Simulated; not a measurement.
**Cs$_{2}$NaScCl$_{6}$ (charge +0.25): single-point calculation**

System: Cs$_{2}$NaScCl$_{6}$ (Fm-3m, 10 atoms in the cell, total charge +0.25).
Method: DFT PBE, scalar-relativistic, plane waves, PAW, no spin polarisation.

The structure derives from a Materials Project entry.

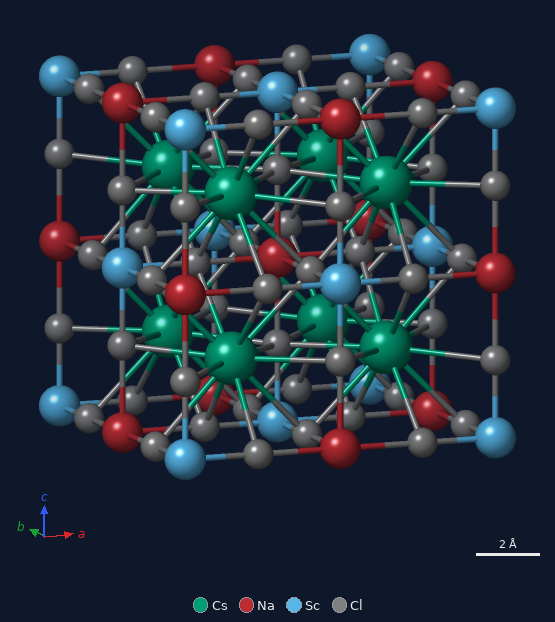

**Figure 1.** The input geometry (ball-and-stick view of the cell 4 times as large as that of the calculation, set on its symmetry axes, seen slightly off an axis).

Input file
```yaml
crystal:
  lattice:
    - [0.0, 5.332471, 5.332471]
    - [5.332471, 0.0, 5.332471]
    - [5.332471, 5.332471, 0.0]
  atoms:
    - { symbol: Cs, position: [0.75, 0.75, 0.75] }
    - { symbol: Cs, position: [0.25, 0.25, 0.25] }
    - { symbol: Na, position: [0.5, 0.5, 0.5] }
    - { symbol: Sc, position: [0.0, 0.0, 0.0] }
    - { symbol: Cl, position: [0.764732, 0.235268, 0.235268] }
    - { symbol: Cl, position: [0.235268, 0.235268, 0.764732] }
    - { symbol: Cl, position: [0.235268, 0.764732, 0.764732] }
    - { symbol: Cl, position: [0.235268, 0.764732, 0.235268] }
    - { symbol: Cl, position: [0.764732, 0.235268, 0.764732] }
    - { symbol: Cl, position: [0.764732, 0.764732, 0.235268] }
total_charge: 0.25
basis:
  ecutwfc: 420
  fft_grid_basis: typed
kpoints:
  mp_grid: { grid: [4, 4, 4] }
hamiltonian:
  xc: pbe
  pseudopotentials: { kind: paw }
scf:
  occupations: { method: gaussian, width: 0.05 }
output:
  forces: true
  stress: true
  eigenvalues: true
  bader: true
  write_density: true
  volumetric_format: npy
```

Hardware: 2 threads of Arm Neoverse N1, 98 GiB of memory available, shared host.

Launched with:
```bash
dft run input.yaml --threads 2 --pin off --max-ram 4096MiB --backend cpu --events-out ev --progress --plain --runs-dir out
```

The program's output
```
Engine: dft, aarch64-unknown-linux-gnu
Pseudopotentials: kind: paw
Pseudopotential: Cs, paw, valence charge 9, recommended cutoff 420 eV (normal), Cs.paw
Pseudopotential: Na, paw, valence charge 9, recommended cutoff 420 eV (normal), Na.paw
Pseudopotential: Sc, paw, valence charge 11, recommended cutoff 420 eV (normal), Sc.paw
Pseudopotential: Cl, paw, valence charge 7, recommended cutoff 420 eV (normal), Cl.paw
Functional definition: PBE
  parameter kappa = 0.804
  parameter beta = 0.06672455060314922
  exchange = pbe_x(kappa = kappa, mu = beta*pi^2/3)
  correlation = pbe_c(beta = beta)
Crystal: 10 atoms, lattice volume = 303.260 Å³
Basis set: ecut = 420 eV, 5961 PW (Γ), exchange–correlation on 108×108×108 points (8 copies of the dense FFT grid, shifted against one another)
Bands: 50, of which v1, the nominal top of the filled ones, is band 40 counted from 1 (39 counted from 0)
Symmetry: 48 space group operations
Space group: Fm-3m (ITA 225), of the structure as read, at distance tolerance 6.7e-5 Å
k-points: 8 of 64
Non-local potential: Cs, projectors of the file, l = 0: 3, l = 1: 2, l = 2: 2, l = 3: 2
Non-local potential: Na, projectors of the file, l = 0: 3, l = 1: 2, l = 2: 1
Non-local potential: Sc, projectors of the file, l = 0: 3, l = 1: 2, l = 2: 3, l = 3: 1
Non-local potential: Cl, projectors of the file, l = 0: 2, l = 1: 2, l = 2: 2
PAW form: soft (Blöchl's): semilocal exchange-correlation on the pseudo side does not see the compensation charge
PAW one-centre angular grid: Cs, 194 points (default); XC on 64 Gauss nodes
PAW one-centre angular grid: Na, 110 points (default); XC on 64 Gauss nodes
PAW one-centre angular grid: Sc, 590 points (default); XC on 64 Gauss nodes
PAW one-centre angular grid: Cl, 110 points (default); XC on 64 Gauss nodes
Initial density: superposition of atomic densities (neutral atoms scaled as one to the charged cell's electrons: chi_scale 0, normalization atom), corrected by the library's trained network
Initial wavefunctions: pseudopotential atomic-orbital guess
Functional: x = pbe(κ = 0.804, μ = 0.2195149727645171), c = pbe(β = 0.06672455060314922)
SCF iter   1: F=—  HF=-21462.174977 eV  |F-HF|=—  |Δ(HF+E_count)|=         —  Δρ=3.75e-3  dr2=6.62e-2  ethr=1.77e-3  ⟨swp⟩=10.4  Hψ=1964  notcnv=0  defer=1
preconditioner: auto → LDOS  [metal: Δε(μ)=0.061 eV  Ē_g=10.185 eV  σ=0.050 eV  W_gap=0.49  n_scr=58 (ndim 8)  ℏωp=16.5 eV  f_vac=0.034  D(μ)=5.34/eV (n_scr^D=26)  β→1.0]
SCF iter   2: F=—  HF=-21462.230296 eV  |F-HF|=—  |Δ(HF+E_count)|=   5.53e-2  Δρ=6.52e-3  dr2=3.09e-1  ethr=8.31e-5  ⟨swp⟩=3.2  Hψ=868  notcnv=0  defer=39
SCF iter   3: F=—  HF=-21462.154571 eV  |F-HF|=—  |Δ(HF+E_count)|=   7.57e-2  Δρ=1.27e-3  dr2=1.21e-2  ethr=8.31e-5  ⟨swp⟩=3.1  Hψ=815  notcnv=0  defer=37
SCF iter   4: F=—  HF=-21462.151284 eV  |F-HF|=—  |Δ(HF+E_count)|=   3.29e-3  Δρ=1.51e-4  dr2=5.27e-5  ethr=1.52e-5  ⟨swp⟩=2.0  Hψ=723  notcnv=0  defer=37
SCF iter   5: F=—  HF=-21462.151269 eV  |F-HF|=—  |Δ(HF+E_count)|=   1.50e-5  Δρ=3.38e-5  dr2=3.07e-6  ethr=6.61e-8  ⟨swp⟩=2.0  Hψ=716  notcnv=0  defer=30
SCF iter   6: F=—  HF=-21462.151272 eV  |F-HF|=—  |Δ(HF+E_count)|=   3.09e-6  Δρ=1.32e-5  dr2=4.72e-7  ethr=3.85e-9  ⟨swp⟩=2.0  Hψ=675  notcnv=0  defer=30
SCF iter   7: F=-21462.151272 eV  HF=-21462.151272 eV  |F-HF|=2.84e-8  |Δ(HF+E_count)|=   1.23e-7  Δρ=3.01e-6  dr2=1.85e-8  ethr=1.25e-10  ⟨swp⟩=12.1  Hψ=1960  notcnv=0
SCF 1 converged in 7 iterations: F = -21462.151272 eV  dr2 = 1.85e-8
  greatest PAW one-centre occupation: 0.999 electrons in one spin orbital (limit 2), on the Na atom at site 2 (counted from 0), in its partial waves of l = 0
SCF converged after 7 iterations
Free energy (F): -21462.151272 eV
Harris-Foulkes:  -21462.151272 eV  (|F-HF|=2.84e-8)
Internal energy: -21462.144577 eV  (E = F + TS)
E sigma→0 (E₀):  -21462.147924 eV
Entropy (-TS):   -0.006695 eV (-0.670 meV/atom)
Fermi energy:    1.891584 eV
--- Per-component energies (eV) ---
  E_band       = -666.665149
  E_kinetic    = 1631.849611
  E_local      = -4730.502440  (includes V_loc(G=0)·N_el)
  E_nonlocal   = 424.155386
  E_hartree    = 1674.801433
  E_xc         = -1136.037522
  E_vxc        = -1165.853183  (∫ρ·V_xc dr)
  E_paw        = -15306.085540  (= ΣΔE_a)
  E_vpaw       = -175.912405  (= ΣTr[D̂ρ^β])
  E_aug_tail   = 0.000522  (compensation charges beyond the density's cutoff)
  E_ewald      = -4020.326026
  E_smearing   = -0.006695  (= −TS)
  E_closure    = -0.000000  (closes the sum)
  E_deformation_potential = 2.646435  (in the stress; not in F)
  Σ components = -21462.151272   (vs F -21462.151272, Δ=0.00e0)
--- Forces (eV/Å), atoms counted from 1 ---
  atom   1  Cs     0.00000000     0.00000000    -0.00000000
  atom   2  Cs     0.00000000    -0.00000000    -0.00000000
  atom   3  Na     0.00000000     0.00000000     0.00000000
  atom   4  Sc     0.00000000     0.00000000    -0.00000000
  atom   5  Cl    -0.03646582    -0.00000000    -0.00000000
  atom   6  Cl     0.00000000     0.00000000    -0.03646582
  atom   7  Cl     0.03646582     0.00000000     0.00000000
  atom   8  Cl     0.00000000    -0.03646582     0.00000000
  atom   9  Cl     0.00000000     0.03646582    -0.00000000
  atom  10  Cl     0.00000000     0.00000000     0.03646582
  max |Σ_I F_I| component: 1.45e-17 eV/Å
--- Stress (GPa, compression-positive) ---
        0.302815      -0.000000       0.000000
       -0.000000       0.302815       0.000000
        0.000000      -0.000000       0.302815
  P = ⅓ Tr σ = 0.3028 GPa (3.028 kbar)
--- Band table (eV; the first three rows and the last of 8) ---
  k-point 0: bands = ["-47.4811", "-46.3531", "-24.9432", "-24.9432", "-24.9432", "-19.4006", "-19.4006", "-19.4006", "-16.8554", "-16.8417", "-11.1534", "-10.7420", "-10.7420", "-10.7420", "-10.6961", "-10.6961", "-3.8325", "-3.8325", "-3.8325", "-3.7140", "-3.7140", "-3.7140", "-1.0157", "0.1391", "0.1391", "0.1391", "0.3844", "0.3844", "0.4247", "0.4247", "0.4247", "1.3362", "1.3362", "1.3362", "1.6747", "1.6747", "1.6747", "1.9088", "1.9088", "1.9088", "5.8718", "5.8718", "5.8718", "7.4926", "7.4926", "7.5304", "8.4907", "8.4907", "8.9405", "8.9405"]
  k-point 1: bands = ["-47.4811", "-46.3531", "-24.9432", "-24.9432", "-24.9432", "-19.4006", "-19.4006", "-19.4006", "-16.8529", "-16.8433", "-11.1247", "-10.7867", "-10.7374", "-10.7374", "-10.7027", "-10.7027", "-3.7989", "-3.7989", "-3.7549", "-3.7137", "-3.7137", "-3.6744", "-0.8516", "-0.0153", "0.1448", "0.1448", "0.3414", "0.4217", "0.4217", "0.4611", "0.4611", "1.2152", "1.2152", "1.3204", "1.3981", "1.6330", "1.6330", "1.7870", "1.7870", "1.8338", "5.9064", "5.9341", "5.9341", "7.3918", "7.3918", "8.0809", "8.8705", "8.8705", "9.0749", "9.3980"]
  k-point 2: bands = ["-47.4811", "-46.3531", "-24.9432", "-24.9432", "-24.9432", "-19.4006", "-19.4006", "-19.4006", "-16.8477", "-16.8477", "-11.0861", "-10.8412", "-10.7296", "-10.7296", "-10.7123", "-10.7123", "-3.7445", "-3.7445", "-3.7336", "-3.7336", "-3.6571", "-3.6499", "-0.6208", "-0.2100", "0.1543", "0.1543", "0.3072", "0.4610", "0.4610", "0.5080", "0.5080", "0.9106", "1.0841", "1.0841", "1.4943", "1.5981", "1.5981", "1.6602", "1.6602", "1.7246", "5.9348", "5.9873", "5.9873", "7.3196", "7.3196", "8.8805", "9.0718", "9.5851", "9.5851", "9.6593"]
  k-point 7: bands = ["-47.4811", "-46.3531", "-24.9432", "-24.9432", "-24.9432", "-19.4006", "-19.4006", "-19.4006", "-16.8474", "-16.8474", "-11.0714", "-10.8358", "-10.7487", "-10.7487", "-10.7154", "-10.7037", "-3.7091", "-3.7072", "-3.7072", "-3.6996", "-3.6601", "-3.6528", "-0.4810", "-0.2634", "0.2401", "0.2541", "0.2541", "0.3020", "0.3020", "0.4127", "0.5859", "1.1560", "1.1560", "1.2669", "1.2818", "1.2818", "1.4138", "1.4233", "1.7082", "1.7082", "5.9764", "5.9764", "6.0963", "6.9534", "7.3680", "9.7570", "9.7570", "9.8801", "9.9882", "9.9882"]
--- Bader charges: 10 sites ---
  site symbol  charge [e]  shift [e]
     0     Cs      0.8821     0.0000
     1     Cs      0.8821     0.0000
     2     Na      0.8827     0.0002
     3     Sc      1.9593     0.0006
     4     Cl     -0.7260     0.0001
     5     Cl     -0.7260     0.0001
     6     Cl     -0.7260     0.0001
     7     Cl     -0.7260     0.0001
     8     Cl     -0.7260     0.0001
     9     Cl     -0.7260     0.0001
  estimated error of the sums over rays = 2.8e-4 e
```

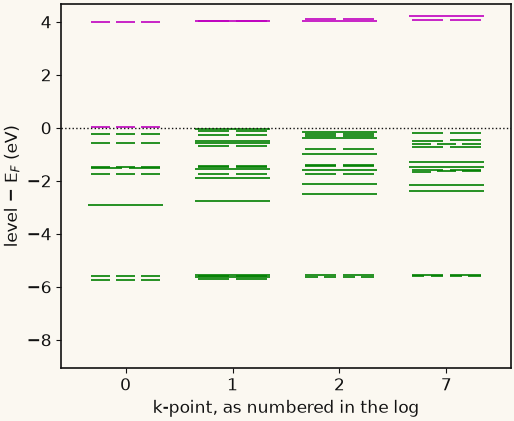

**Figure 2.** Kohn–Sham levels near the Fermi level (dotted) at the few k-points that the log prints; levels within 0.02 eV of each other stand side by side. The system is metallic on the full mesh.

Key numbers

- outcome: converged
- space group (tolerance 0.01 Å): Fm-3m (225)
- electrons treated: 79.750
- free energy: −21462.1513 eV
- Fermi energy: 1.892 eV
- gap on the k-point mesh: none (metallic)
- pressure: 0.30 GPa
- largest force (length of the vector): 0.036 eV/Å
- wall time: 48 s (CPU time 95 s)
- peak memory: 0.64 GiB
